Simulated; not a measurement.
# CuI (Marshite, F-43m): heat capacity C_V against temperature, fitted and tested on a withheld row

The database entry behind the starting cell differs from later determinations by our own check (about 0.15 % long (mineral sample)), so it need not match the best structure at ambient conditions.

System: CuI (Marshite, F-43m), 1 Cu and 1 I in the cell. Cell as run: a = 4.138, b = 4.138, c = 4.138 Å, angles 60.0, 60.0, 60.0°, 2 atoms. From the study “CuI (Marshite, F-43m): phonons and vibrational spectra”.

Method: DFT LDA, scalar-relativistic, plane waves, PseudoDojo norm-conserving pseudopotentials. Settings shared by all rows: cutoff 1251.72 eV, 12×12×12 k-mesh, 2×2×2 q-mesh, fixed occupations, PAW set nc. The program's warnings: phonon interpolation lacks quadrupole term. Without the field, the optical modes at Γ form one degenerate level at 156 cm⁻¹. With the macroscopic field of the longitudinal modes the top of the zone-centre spectrum lies at 166 cm⁻¹, against 156 cm⁻¹ without it. The tensors are the static, non-resonant ones, while 532 nm light (2.33 eV) lies above the computed gap. The q mesh stands for a supercell only 8.3 Å across, so branches between the solved wavevectors are rough. Spin-orbit coupling is left out, which can matter for the heavy elements here.

Harmonic thermodynamic functions per atom, from the density of states. Interpolated from a 2×2×2 q mesh, rough between the solved points.

Computed values, one withheld:

```
temperature (K)  heat capacity C_V (J/mol-atom/K)
              0                              0.00
             50                             11.57
            100                             19.44
            200                             23.32
            300                             24.20
            400                                 ?
            500                             24.67
            600                             24.75
            700                             24.80
            800                             24.83
            900                             24.86
           1000                             24.87
```

In doubt: a PseudoDojo file used here is known to give poor structures and forces, which bears on pressures, cells, forces and phonons.

Q: What heat capacity C_V should the row at temperature = 400 K hold? Fit a suitable law to the other rows.

**Law.** At high temperature the harmonic heat capacity approaches 3R as C_V = 3R (1 − Θ²/20T² + b/T⁴), a parabola in 1/T², with Θ the second-moment Debye temperature. Only rows above 0.85 × 3R are used. In symbols, C_V = c0 + c1 w + c2 w², w = 10⁴/T², with heat capacity C_V in J/mol-atom/K.

**Fit.** Least squares on 8 rows gives c0 = 24.9388, c1 = -6.7907 and c2 = 1.2627.

```
temperature (K)         w  computed     fit  computed − fit
            200      0.25     23.32  23.320           0.000
            300   0.11111     24.20  24.200           0.000
            500      0.04     24.67  24.669           0.001
            600  0.027778     24.75  24.751          -0.001
            700  0.020408     24.80  24.801          -0.001
            800  0.015625     24.83  24.833          -0.003
            900  0.012346     24.86  24.855           0.005
           1000      0.01     24.87  24.871          -0.001
```

The intercept, 24.94, stands against 3R = 24.94 J/(mol K). From the linear term, Θ = √(−20 × 10⁴ c1 / c0) = 233 K.

**Prediction.** At temperature = 400 K, w = 0.0625, so the law predicts 24.519 J/mol-atom/K. The computed value is 24.52 J/mol-atom/K, within one unit of its last digit of the prediction. The row lies between fitted rows, so this is an interpolation. The miss is of the size of the rounding of the printed values.

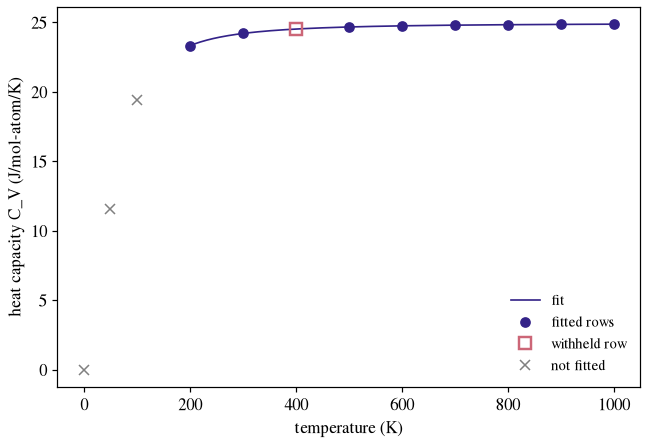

The rows, the fitted law and the withheld row.

Cost of the run (DFPT phonons, LDA, CuI, 2 atoms, k-mesh 12×12×12, cutoff 1251.7 eV, q-mesh 2×2×2): 2.1 min of wall time on 4 threads of Arm Neoverse V2, shared host.

[Logs are printed without paths, hosts, clocks, repeated set-up lines and the standing remarks that a program may print on its own settings, such as how far it seeks lower states.]

[Hosts, paths, dates, database ids (printed as entryN), source tags and the programs' standing remarks are cut or masked in the printed files.]
